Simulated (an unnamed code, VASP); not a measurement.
# Cross-check of K2Se between VASP and the unnamed code

One calculation is typed for both programs; each brings its own data sets and cutoff. How far apart do they land? The cell comes out of the VASP series on this material, whose earlier steps may have relaxed, scaled or displaced it; both programs get it as it stands.

Calculated with the unnamed code; plane waves, with VASP 6.6.1 beside it; band structure at LDA, spin-orbit coupling, single point at LDA, spin-orbit coupling and band structure at LDA.

### Step 1. The starting structure

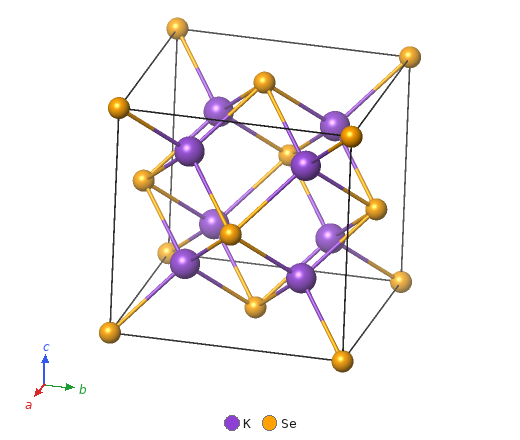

The starting structure, seen slightly off an axis (potassium purple, selenium orange). This picture shows the conventional cell, with its axes. Some periodic images of atoms are drawn too.

### Step 2. The unnamed code: band structure, LDA, spin-orbit coupling

The unnamed code runs on its fully relativistic PAW (standard-fr) files.

The same path points are solved in both programs, so levels can be compared one by one.

input.yaml reads:

```yaml
crystal:
  lattice:
    - [0.0, 3.838, 3.838]
    - [3.838, 0.0, 3.838]
    - [3.838, 3.838, 0.0]
  atoms:
    - { symbol: K, position: [0.25, 0.25, 0.25] }
    - { symbol: K, position: [0.75, 0.75, 0.75] }
    - { symbol: Se, position: [0.0, 0.0, 0.0] }
hamiltonian:
  xc: lda
  pseudopotentials: { kind: paw_fr }
magnetization:
  noncollinear: true
  spin_orbit: true
kpoints:
  mp_grid: { grid: [6, 6, 6] }
  band_path:
    path:
      - [0.0, 0.0, 0.0]
      - [0.16667, 0.0, 0.16667]
      - [0.33333, 0.0, 0.33333]
      - [0.5, 0.0, 0.5]
      - [0.5, 0.08333, 0.58333]
      - [0.5, 0.18333, 0.68333]
      - [0.5, 0.25, 0.75]
      - [0.45, 0.3, 0.75]
      - [0.40833, 0.34167, 0.75]
      - [0.35, 0.35, 0.7]
      - [0.225, 0.225, 0.45]
      - [0.075, 0.075, 0.15]
      - [0.03333, 0.03333, 0.03333]
      - [0.23333, 0.23333, 0.23333]
      - [0.4, 0.4, 0.4]
      - [0.51667, 0.46667, 0.51667]
      - [0.55833, 0.38333, 0.55833]
      - [0.60833, 0.28333, 0.60833]
      - [0.60833, 0.25, 0.64167]
      - [0.55833, 0.25, 0.69167]
      - [0.51667, 0.25, 0.73333]
      - [0.5, 0.3, 0.7]
      - [0.5, 0.38333, 0.61667]
      - [0.5, 0.48333, 0.51667]
      - [0.475, 0.475, 0.55]
      - [0.425, 0.425, 0.65]
      - [0.38333, 0.38333, 0.73333]
      - [0.59167, 0.18333, 0.59167]
      - [0.55, 0.1, 0.55]
      - [0.5, 0.0, 0.5]
    npoints: 1
scf:
  occupations: { method: gaussian, width: 0.02 }
  n_extra_bands: 14
output:
  forces: true
  stress: true
  eigenvalues: true
```

Launch:

```sh
dft run input.yaml --threads 2 --pin off --max-ram 4608MiB --backend cpu --events-out ev --progress --plain --runs-dir out
```

Numbers of over 12 decimals in the logs are rounded to 6 here.

The program printed:

```text
scf.n_extra_bands = 14 over 34 filled bands (N_el = 34.0): the run solves 48 bands
Engine: dft, aarch64-unknown-linux-gnu
Pseudopotentials: kind: paw_fr
Pseudopotential: K, paw_fr, valence charge 9, recommended cutoff 420 eV (normal), K.paw#standard-fr
Pseudopotential: Se, paw_fr, valence charge 16, recommended cutoff 420 eV (normal), Se.paw#standard-fr
Functional definition: SPW92
  exchange = slater_x
  correlation = pw_c
non-collinear run that drives no moment, with spin-orbit: no starting moment large enough to seed its density (crystal.atoms[].spin), no starting occupations that ask for one, no magnetisation constraint and no magnetic field, so the semilocal B_xc is pinned to zero
Crystal: 3 atoms, lattice volume = 113.069 Å³
Basis set: ecut = 420 eV, 2229 PW (Γ)
Bands: 48, of which v1, the nominal top of the filled ones, is band 34 counted from 1 (33 counted from 0)
Symmetry: 48 space group operations + 48 with time reversal
Magnetic group: BNS 225.117 (UNI 1619), of the structure as read, at distance tolerance 4.8e-5 Å
k-points: 16 of 216
Projection manifold: j_resolved (fully-relativistic pseudo-atomic orbitals)
Non-local potential: K, projectors of the file, l = 0: 3, l = 1: 4, l = 2: 4
Non-local potential: Se, projectors of the file, l = 0: 2, l = 1: 4, l = 2: 6, l = 3: 2
PAW form: soft (Blöchl's): semilocal exchange-correlation on the pseudo side does not see the compensation charge
PAW frozen core: K, regenerated for the run's functional, and the local potential with it (the file was generated under x = pbe(κ = 0.804, μ = 0.219515), c = pbe(β = 0.066725))
PAW frozen core: Se, regenerated for the run's functional, and the local potential with it (the file was generated under x = pbe(κ = 0.804, μ = 0.219515), c = pbe(β = 0.066725))
PAW one-centre angular grid: K, 110 points (default); XC on 64 Gauss nodes
PAW one-centre angular grid: Se, 590 points (default); XC on 64 Gauss nodes
Initial density: superposition of atomic densities (chi_scale 0.1, normalization cell, long waves kept (reshape's long-wave potential 0.00 eV rms))
Initial wavefunctions: pseudopotential atomic-orbital guess
Functional: x = slater, c = lda
SCF iter   1: F=—  HF=-8380.842091 eV  |F-HF|=—  |Δ(HF+E_count)|=         —  Δρ=4.60e-2  dr2=4.01e0  dr2_m=0.00e0 (ungated)  ethr=3.10e-3  |M|=0.00e0 ∫|m|=0.00e0 μB  |m|>n=0.0e0 m-floor=0.0e0 τ_xc=0.0e0  β_m=0.30  ⟨swp⟩=9.0  Hψ=2245  notcnv=0  defer=28
preconditioner: auto → none  [insulator: Δε(μ)=0.977 eV  Ē_g=14.762 eV  σ=0.020 eV  W_gap=1.00  n_scr=14 (ndim 8)  ℏωp=15.6 eV  f_vac=0.014  D(μ)=0.00/eV (n_scr^D=0)  ε∞_Penn≈2.1]
SCF iter   2: F=—  HF=-8379.545557 eV  |F-HF|=—  |Δ(HF+E_count)|=    1.30e0  Δρ=1.91e-2  dr2=4.55e-1  dr2_m=0.00e0 (ungated)  ethr=3.10e-3  |M|=0.00e0 ∫|m|=0.00e0 μB  |m|>n=0.0e0 m-floor=0.0e0 τ_xc=0.0e0  β_m=0.35  ⟨swp⟩=4.0  Hψ=860  notcnv=0  defer=124
SCF iter   3: F=—  HF=-8379.374538 eV  |F-HF|=—  |Δ(HF+E_count)|=   1.71e-1  Δρ=9.84e-3  dr2=1.10e-1  dr2_m=0.00e0 (ungated)  ethr=1.34e-3  |M|=0.00e0 ∫|m|=0.00e0 μB  |m|>n=0.0e0 m-floor=0.0e0 τ_xc=0.0e0  β_m=0.52  ⟨swp⟩=3.0  Hψ=564  notcnv=0  defer=124
SCF iter   4: F=—  HF=-8379.329015 eV  |F-HF|=—  |Δ(HF+E_count)|=   4.55e-2  Δρ=1.47e-3  dr2=2.23e-3  dr2_m=0.00e0 (ungated)  ethr=3.24e-4  |M|=0.00e0 ∫|m|=0.00e0 μB  |m|>n=0.0e0 m-floor=0.0e0 τ_xc=0.0e0  β_m=0.59  ⟨swp⟩=3.0  Hψ=644  notcnv=0  defer=124
SCF iter   5: F=—  HF=-8379.328728 eV  |F-HF|=—  |Δ(HF+E_count)|=   2.88e-4  Δρ=1.20e-4  dr2=9.87e-6  dr2_m=0.00e0 (ungated)  ethr=6.56e-6  |M|=0.00e0 ∫|m|=0.00e0 μB  |m|>n=0.0e0 m-floor=0.0e0 τ_xc=0.0e0  β_m=0.80  ⟨swp⟩=3.0  Hψ=644  notcnv=0  defer=124
SCF iter   6: F=—  HF=-8379.328697 eV  |F-HF|=—  |Δ(HF+E_count)|=   3.08e-5  Δρ=2.91e-5  dr2=1.62e-6  dr2_m=0.00e0 (ungated)  ethr=2.90e-8  |M|=0.00e0 ∫|m|=0.00e0 μB  |m|>n=0.0e0 m-floor=0.0e0 τ_xc=0.0e0  β_m=0.71  ⟨swp⟩=2.0  Hψ=656  notcnv=0  defer=124
SCF iter   7: F=-8379.328696 eV  HF=-8379.328696 eV  |F-HF|=3.87e-8  |Δ(HF+E_count)|=   6.64e-7  Δρ=4.12e-6  dr2=3.11e-8  dr2_m=0.00e0 (ungated)  ethr=2.94e-10  |M|=0.00e0 ∫|m|=0.00e0 μB  |m|>n=0.0e0 m-floor=0.0e0 τ_xc=0.0e0  ⟨swp⟩=10.0  Hψ=2031  notcnv=0
SCF 1 converged in 7 iterations: F = -8379.328696 eV  dr2 = 3.11e-8
  greatest PAW one-centre occupation: 0.999 electrons in one spin orbital (limit 2), on the Se atom at site 2 (counted from 0), in its partial waves of l = 2
NSCF: frozen V_eff on 30 k-points
SCF converged after 7 iterations
Magnetization: |M| = 0.0000 μB,  M = (+0.0000, +0.0000, +0.0000) μB
Absolute magnetization: 0.0000 μB (∫|m|)
  site 0: m = (+0.0000, +0.0000, +0.0000) μB, |m| = 0.0000 μB  (R = 1.37 Å)
  site 1: m = (+0.0000, +0.0000, +0.0000) μB, |m| = 0.0000 μB  (R = 1.37 Å)
  site 2: m = (+0.0000, +0.0000, +0.0000) μB, |m| = 0.0000 μB  (R = 1.37 Å)
Free energy (F): -8379.328696 eV
Harris-Foulkes:  -8379.328696 eV  (|F-HF|=3.87e-8)
Internal energy: -8379.328696 eV  (E = F + TS)
E sigma→0 (E₀):  -8379.328696 eV
Fermi energy:    3.506350 eV
--- Per-component energies (eV) ---
  E_band       = -654.925102
  E_kinetic    = 626.872472
  E_local      = -4293.399643  (includes V_loc(G=0)·N_el)
  E_nonlocal   = -558.278535
  E_hartree    = 1921.694633
  E_xc         = -369.753984
  E_vxc        = -425.860022  (∫ρ·V_xc dr)
  E_paw        = -3312.772531  (= ΣΔE_a)
  E_vpaw       = 152.343247  (= ΣTr[D̂ρ^β])
  E_aug_tail   = -0.000602  (compensation charges beyond the density's cutoff)
  E_ewald      = -2396.430602
  E_core_change = 2.740096  (= ΣΔE_core)
  E_smearing   = -0.000000  (= −TS)
  E_closure    = -0.000000  (closes the sum)
  Σ components = -8379.328696   (vs F -8379.328696, Δ=0.00e0)
--- Forces (eV/Å), atoms counted from 1 ---
  atom   1  K     -0.00000000    -0.00000000    -0.00000000
  atom   2  K     -0.00000000    -0.00000000    -0.00000000
  atom   3  Se    -0.00000000    -0.00000000     0.00000000
  max |Σ_I F_I| component: 6.94e-18 eV/Å
--- Stress (GPa, compression-positive) ---
       -1.480699       0.000000      -0.000000
       -0.000000      -1.480699      -0.000000
       -0.000000       0.000000      -1.480699
  P = ⅓ Tr σ = -1.4807 GPa (-14.807 kbar)
--- Band table (eV; the first three rows and the last of 16) ---
  k-point 0: bands = [... 30 lower, 2.4668, 2.4668, 2.4668, 2.4668, 4.4066, 4.4066, 7.6679, 7.6679, ... 10 higher]
  k-point 1: bands = [... 30 lower, 2.3648, 2.3648, 2.4948, 2.4948, 4.9910, 4.9910, 7.6806, 7.6806, ... 10 higher]
  k-point 2: bands = [... 30 lower, 2.3709, 2.3709, 2.5508, 2.5508, 6.0205, 6.0205, 7.7793, 7.7793, ... 10 higher]
  k-point 15: bands = [... 30 lower, 2.2845, 2.2845, 2.5324, 2.5324, 5.8732, 5.8732, 7.5331, 7.5331, ... 10 higher]
```

Run time: 31 s. Hardware: 2 threads of Arm Neoverse N1, shared host; peak memory 0.56 GiB; 60 s of CPU time.

In the SCF lines HF is the Harris–Foulkes energy and dr2 the Hartree energy of the density residual, in eV; the loop may stop once dr2 is under the threshold and the program's other checks hold. Hψ counts applications of the Hamiltonian.

### Step 3. VASP: band structure, LDA, spin-orbit coupling

The same cell, functional (in two slightly different forms), mesh and smearing now go to VASP, with its own data sets and cutoff.

Lines of VASP's logs that name or quote its potential files are left out.

INCAR reads:

```
SYSTEM = K2Se
PREC = Accurate
ENCUT = 400
EDIFF = 1E-06
NELM = 100
ISMEAR = 0
SIGMA = 0.02
LREAL = .FALSE.
ALGO = Normal
GGA = CA
LNONCOLLINEAR = .TRUE.
MAGMOM = 0 0 0 0 0 0 0 0 0
NBANDS = 36
GGA_COMPAT = .FALSE.
LASPH = .TRUE.
LSORBIT = .TRUE.
LORBIT = 11
LWAVE = .FALSE.
LCHARG = .FALSE.
KPAR = 4
ISIF = 2
```

POSCAR reads:

```
K2Se
1.0
    0.0000000000      3.8380000000      3.8380000000
    3.8380000000      0.0000000000      3.8380000000
    3.8380000000      3.8380000000      0.0000000000
K Se
2 1
Direct
    0.2500000000      0.2500000000      0.2500000000
    0.7500000000      0.7500000000      0.7500000000
    0.0000000000      0.0000000000      0.0000000000
```

KPOINTS reads:

```
Automatic mesh
0
Gamma
6 6 6
0 0 0
```

KPOINTS_OPT reads:

```
Line mode
16
Line-mode
Reciprocal
  0.00000000   0.00000000   0.00000000 GAMMA
  0.50000000   0.00000000   0.50000000 X

  0.50000000   0.00000000   0.50000000 X
  0.50000000   0.25000000   0.75000000 W

  0.50000000   0.25000000   0.75000000 W
  0.37500000   0.37500000   0.75000000 K

  0.37500000   0.37500000   0.75000000 K
  0.00000000   0.00000000   0.00000000 GAMMA

  0.00000000   0.00000000   0.00000000 GAMMA
  0.50000000   0.50000000   0.50000000 L

  0.50000000   0.50000000   0.50000000 L
  0.62500000   0.25000000   0.62500000 U

  0.62500000   0.25000000   0.62500000 U
  0.50000000   0.25000000   0.75000000 W

  0.50000000   0.25000000   0.75000000 W
  0.50000000   0.50000000   0.50000000 L

  0.50000000   0.50000000   0.50000000 L
  0.37500000   0.37500000   0.75000000 K

  0.62500000   0.25000000   0.62500000 U
  0.50000000   0.00000000   0.50000000 X
```

The projector-augmented-wave data sets are K_sv and Se (LDA family, release 64).

Launch:

```sh
mpirun -np 4 vasp_ncl
```

The program printed:

```text
[banner, memory and clock lines left out]
running    4 mpi-ranks, on    1 nodes
 distrk:  each k-point on    1 cores,    4 groups
 distr:  one band on    1 cores,    1 groups

 POSCAR found type information on POSCAR K Se
 POSCAR found :  2 types and       3 ions
 LDA part: xc-table for (Slater(with rela. corr.)+CA(PZ))
 , standard interpolation
 POSCAR, INCAR and KPOINTS ok, starting setup
 FFT: planning ... GRIDC
 FFT: planning ... GRID_SOFT
 FFT: planning ... GRID
 WAVECAR not read
 entering main loop
       N       E                     dE             d eps       ncg     rms          rms(c)
DAV:   1     0.152756195626E+03    0.15276E+03   -0.91085E+03  1152   0.943E+02
DAV:   2     0.301787768489E+01   -0.14974E+03   -0.14224E+03  1368   0.315E+02
DAV:   3    -0.103545254391E+02   -0.13372E+02   -0.13303E+02  1776   0.728E+01
DAV:   4    -0.109364695360E+02   -0.58194E+00   -0.57962E+00  1772   0.147E+01
DAV:   5    -0.109555336069E+02   -0.19064E-01   -0.19062E-01  1692   0.208E+00    0.530E+00
DAV:   6    -0.999438258266E+01    0.96115E+00   -0.14658E+00  1464   0.645E+00    0.422E+00
DAV:   7    -0.989205333522E+01    0.10233E+00   -0.66018E-01  1432   0.316E+00    0.279E+00
DAV:   8    -0.989069878292E+01    0.13546E-02   -0.14337E-01  1588   0.163E+00    0.144E+00
DAV:   9    -0.989090438319E+01   -0.20560E-03   -0.82973E-03  1380   0.532E-01    0.404E-01
DAV:  10    -0.988939402878E+01    0.15104E-02   -0.94758E-03  1524   0.345E-01    0.149E-01
DAV:  11    -0.989001676917E+01   -0.62274E-03   -0.13126E-03  1352   0.192E-01    0.574E-02
DAV:  12    -0.989002022123E+01   -0.34521E-05   -0.91979E-05  1852   0.526E-02    0.373E-02
DAV:  13    -0.989003080088E+01   -0.10580E-04   -0.19309E-05  1324   0.173E-02    0.259E-02
DAV:  14    -0.989004191070E+01   -0.11110E-04   -0.74927E-06  1048   0.121E-02    0.634E-03
DAV:  15    -0.989004195541E+01   -0.44704E-07   -0.21720E-07  1096   0.411E-03
   1 F= -.98900420E+01 E0= -.98900420E+01  d E =-.171854E-26  mag=     0.0000     0.0000    -0.0000
 Start KPOINTS_OPT (optional k-point list driver)
k-point batch [1-16\160]
       N       E                     dE             ncg
DAV:   1    -0.242359417221E+04   -0.64273E+04     1152
DAV:   2    -0.474244979424E+04   -0.23189E+04     1360
DAV:   3    -0.494746865092E+04   -0.20502E+03     1784
DAV:   4    -0.495812169227E+04   -0.10653E+02     1776
DAV:   5    -0.495848201530E+04   -0.36032E+00     1664
DAV:   6    -0.495848769724E+04   -0.56819E-02     1800
DAV:   7    -0.495848781122E+04   -0.11398E-03     1616
DAV:   8    -0.495848781596E+04   -0.47434E-05     1444
DAV:   9    -0.495848781605E+04   -0.88813E-07     1120
[...]
k-point batch [145-160\160]
       N       E                     dE             ncg
DAV:   1    -0.237316704622E+04   -0.11131E+05     1152
DAV:   2    -0.474021620961E+04   -0.23670E+04     1360
DAV:   3    -0.495005782748E+04   -0.20984E+03     1792
DAV:   4    -0.496182229603E+04   -0.11764E+02     1888
DAV:   5    -0.496215134413E+04   -0.32905E+00     1644
DAV:   6    -0.496215574286E+04   -0.43987E-02     1764
DAV:   7    -0.496215585340E+04   -0.11054E-03     1728
DAV:   8    -0.496215585498E+04   -0.15746E-05     1352
DAV:   9    -0.496215585506E+04   -0.86387E-07     1128
```

Parts of OUTCAR (step 3):

```text
ion  position               nearest neighbor table
   1  0.250  0.250  0.250-
   2  0.750  0.750  0.750-
   3  0.000  0.000  0.000-

  LATTYP: Found a face centered cubic cell.
 ALAT       =     7.6760000000

 Subroutine GETGRP returns: Found 48 space group operations
 (whereof 48 operations were pure point group operations)

The static configuration has the point symmetry O_h .

 Found     16 irreducible k-points:

   k-points           NKPTS =     16   k-points in BZ     NKDIM =     16   number of bands    NBANDS=     36

   dimension x,y,z NGX =    36 NGY =   36 NGZ =   36
   dimension x,y,z NGXF=    72 NGYF=   72 NGZF=   72

   ENCUT  =  400.0 eV  29.40 Ry    5.42 a.u.   8.85  8.85  8.85*2*pi/ulx,y,z

   NELECT =      24.0000    total number of electrons

 k-points in reciprocal lattice and weights: Automatic mesh
   0.00000000  0.00000000  0.00000000       0.005
   0.16666667  0.00000000  0.00000000       0.037
   0.33333333  0.00000000  0.00000000       0.037
   0.50000000  0.00000000  0.00000000       0.019
   0.16666667  0.16666667  0.00000000       0.028
   0.33333333  0.16666667  0.00000000       0.111
   0.50000000  0.16666667  0.00000000       0.111
  -0.33333333  0.16666667  0.00000000       0.111
  -0.16666667  0.16666667  0.00000000       0.056
[...]
-0.33333333  0.33333333  0.16666667       0.111
  -0.33333333  0.50000000  0.16666667       0.056

 average (electrostatic) potential at core
       1 -36.7430       2 -36.7430       3 -62.5775

 E-fermi :  -0.6297

 k-point     1 :       0.0000    0.0000    0.0000
  band No.  band energies     occupation
    ...
     20      -1.2112      1.00000
     21      -0.9140      1.00000
     22      -0.9140      1.00000
     23      -0.9140      1.00000
     24      -0.9140      1.00000
     25       1.0351      0.00000
     26       1.0351      0.00000
     27       4.2789      0.00000
     28       4.2789      0.00000
     29       4.2789      0.00000
    ...

 k-point     2 :       0.1667    0.0000    0.0000
  band No.  band energies     occupation
    ...
     20      -1.3176      1.00000
     21      -1.0147      1.00000
     22      -1.0147      1.00000
     23      -0.8860      1.00000
     24      -0.8860      1.00000
     25       1.6194      0.00000
     26       1.6194      0.00000
     27       4.2928      0.00000
     28       4.2928      0.00000
     29       4.2953      0.00000
    ...

 k-point     3 :       0.3333    0.0000    0.0000
  band No.  band energies     occupation
    ...
     20      -1.5280      1.00000
     21      -1.0072      1.00000
     22      -1.0072      1.00000
     23      -0.8300      1.00000
     24      -0.8300      1.00000
     25       2.6485      0.00000
     26       2.6485      0.00000
     27       4.3944      0.00000
     28       4.3944      0.00000
     29       4.4014      0.00000
    ...

  Total       -1.0077389     -1.0077389     -1.0077389      0.0000000      0.0000000     -0.0000000
  in kB      -14.2795224    -14.2795224    -14.2795224      0.0000000      0.0000000     -0.0000000
  external PRESSURE =     -14.2795224 kB  Pullay stress =       0.0000000 kB

  energy-cutoff  :      400.00
  volume of cell :      113.07
      direct lattice vectors                 reciprocal lattice vectors
     0.000000000  3.838000000  3.838000000    -0.130276186  0.130276186  0.130276186
     3.838000000  0.000000000  3.838000000     0.130276186 -0.130276186  0.130276186
     3.838000000  3.838000000  0.000000000     0.130276186  0.130276186 -0.130276186

 POSITION                                       TOTAL-FORCE (eV/Angst)
 -----------------------------------------------------------------------------------
      1.91900      1.91900      1.91900         0.000000      0.000000      0.000000
      5.75700      5.75700      5.75700        -0.000000     -0.000000     -0.000000
      0.00000      0.00000      0.00000        -0.000000      0.000000     -0.000000
 -----------------------------------------------------------------------------------
    total drift:                                0.000000      0.000000      0.000000

  FREE ENERGIE OF THE ION-ELECTRON SYSTEM (eV)
  ---------------------------------------------------
  free  energy   TOTEN  =        -9.8900419554 eV

  energy  without entropy=       -9.8900419554  energy(sigma->0) =       -9.89004196

 Spin-Orbit-Coupling matrix elements
 Ion:    1  E_soc:     -0.0088728
 Ion:    2  E_soc:     -0.0088728
 Ion:    3  E_soc:     -0.0401316

 total charge
# of ion       s       p       d       tot
------------------------------------------
    1        1.965   5.556   0.033   7.554
    2        1.965   5.556   0.033   7.554
    3        1.438   2.396   0.001   3.835
--------------------------------------------------
tot          5.368  13.507   0.066  18.942

 magnetization (x)
# of ion       s       p       d       tot
------------------------------------------
    1        0.000   0.000   0.000   0.000
    2       -0.000   0.000   0.000  -0.000
    3        0.000   0.000   0.000   0.000
--------------------------------------------------
tot          0.000   0.000   0.000   0.000

 magnetization (y)
# of ion       s       p       d       tot
------------------------------------------
    1        0.000   0.000   0.000   0.000
    2        0.000   0.000   0.000   0.000
    3        0.000   0.000   0.000   0.000
--------------------------------------------------
tot          0.000   0.000   0.000   0.000

 magnetization (z)
# of ion       s       p       d       tot
------------------------------------------
    1       -0.000   0.000   0.000  -0.000
    2       -0.000   0.000   0.000  -0.000
    3        0.000   0.000  -0.000   0.000
--------------------------------------------------
tot         -0.000   0.000  -0.000  -0.000

[... 3 further parts left out ...]
```

The run ends at a pressure of -1.43 GPa.

(Continued in part 2 of 2.)

[Lines on the potential files, build, host, timing and source positions are cut from VASP's logs without a mark.]

[Logs are printed without paths, hosts, clocks, repeated set-up lines and the standing remarks that a program may print on its own settings, such as how far it seeks lower states.]

[Hosts, paths, dates, database ids (printed as entryN), source tags and the programs' standing remarks are cut or masked in the printed files.]
